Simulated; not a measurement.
# The first electron to leave Ti²⁺

Ti²⁺ stands in [Ar] 3d(3/2: 2, 5/2: 0). From which sub-shell is an electron easiest to take? Each removal is a run of its own. The parent's configuration is the lowest that an earlier search found at this level.

Program: a radial shooting solver on a logarithmic mesh, Libxc functionals. Level of theory: Dirac Kohn-Sham, PBE, spin-unpolarised, spherical densities, finite nucleus. These are calculated values, not measurements, unless marked.

3 further runs of the same task are left out: 3 set aside as unsound or not needed.

### Step 1. Starting point

```
element            : titanium (Z = 22)
charge             : +2
electrons          : 20
configuration      : [Ar] 3d(3/2: 2, 5/2: 0)
nuclear rms radius : 3.5921 fm
```

A shell typed twice in an input gives the lower j, then the higher j.

### Step 2. The parent, Ti²⁺

The parent was computed earlier with the same settings: E = -852.804710 hartree. Its outer levels (eV):

```csv
level,occupation,energy (eV)
2s1/2,2,-552.68
2p1/2,2,-463.89
2p3/2,4,-458.11
3s1/2,2,-78.520
3p1/2,2,-55.180
3p3/2,4,-54.522
3d3/2,2,-19.698
3d5/2,0,-19.646
```

### Step 3. Remove 3d3/2: [Ar] 3d(3/2: 1, 5/2: 0)

Settings of this run:

```text
Z 22
configuration [Ar] 3d1 3d0
relativity Dirac
functional pbe,pbe
spin unpolarised
j_filling energy
nucleus finite rms 3.5921 fm
c 137.035999084
```

### Step 4. Remove 3p3/2: [Ne] 3s2 3p(1/2: 2, 3/2: 3) 3d(3/2: 2, 5/2: 0)

Settings, as their differences from step 3:

```diff
@@ -1,3 +1,3 @@
 Z 22
-configuration [Ar] 3d1 3d0
+configuration [Ne] 3s2 3p2 3p3 3d2 3d0
 relativity Dirac
```

### Step 5. Remove 3p1/2: [Ne] 3s2 3p(1/2: 1, 3/2: 4) 3d(3/2: 2, 5/2: 0)

Settings, as their differences from step 4:

```diff
@@ -1,3 +1,3 @@
 Z 22
-configuration [Ne] 3s2 3p2 3p3 3d2 3d0
+configuration [Ne] 3s2 3p1 3p4 3d2 3d0
 relativity Dirac
```

### Step 6. Remove 3s1/2: [Ne] 3s1 3p6 3d(3/2: 2, 5/2: 0)

Settings, as their differences from step 5:

```diff
@@ -1,3 +1,3 @@
 Z 22
-configuration [Ne] 3s2 3p1 3p4 3d2 3d0
+configuration [Ne] 3s1 3p6 3d2 3d0
 relativity Dirac
```

### Step 7. Ion rearranged (move 3d3/2 to 4s1/2 after a removal): [Ar] 4s1

Settings, as their differences from step 6:

```diff
@@ -1,3 +1,3 @@
 Z 22
-configuration [Ne] 3s1 3p6 3d2 3d0
+configuration [Ar] 4s1
 relativity Dirac
```

### Step 8. Ion rearranged (move 3d3/2 to 4p1/2 after a removal): [Ar] 4p(1/2: 1, 3/2: 0)

Settings, as their differences from step 7:

```diff
@@ -1,3 +1,3 @@
 Z 22
-configuration [Ar] 4s1
+configuration [Ar] 4p1 4p0
 relativity Dirac
```

Before running it: what results should come out? Wanted: for each run, case; final configuration; Δ-SCF; −ε of the level emptied.

**Answer**, as computed:

```csv
case,final configuration,Δ-SCF (eV),−ε of the level emptied (eV)
remove 3d3/2,"[Ar] 3d(3/2: 1, 5/2: 0)",26.971,19.698
ion rearranged (move 3d3/2 to 4s1/2 after a removal),[Ar] 4s1,37.029,-
ion rearranged (move 3d3/2 to 4p1/2 after a removal),"[Ar] 4p(1/2: 1, 3/2: 0)",42.772,-
remove 3p3/2,"[Ne] 3s2 3p(1/2: 2, 3/2: 3) 3d(3/2: 2, 5/2: 0)",63.021,54.522
remove 3p1/2,"[Ne] 3s2 3p(1/2: 1, 3/2: 4) 3d(3/2: 2, 5/2: 0)",63.719,55.180
remove 3s1/2,"[Ne] 3s1 3p6 3d(3/2: 2, 5/2: 0)",87.421,78.520
```

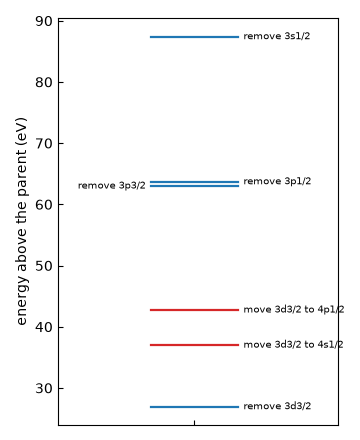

Cost of each removal (blue) and rearrangement (red).

Removal from 3d3/2 costs least (26.971 eV), ahead of 3p3/2 (63.021 eV). 3d3/2 is also the highest occupied level of the parent. NIST lists 27.492 eV (measured), between the same two configurations. Spin polarisation and multiplet splitting are left out, so open shells lie too high by an amount that depends on their filling.

**Sources of the measured values.**

From NIST: ionisation energy of Ti²⁺ 27.4917 eV.

Cost: 7 timed runs behind this needed 0.07 to 0.08 s of wall time each (median 0.07 s), on one thread (processor not recorded).
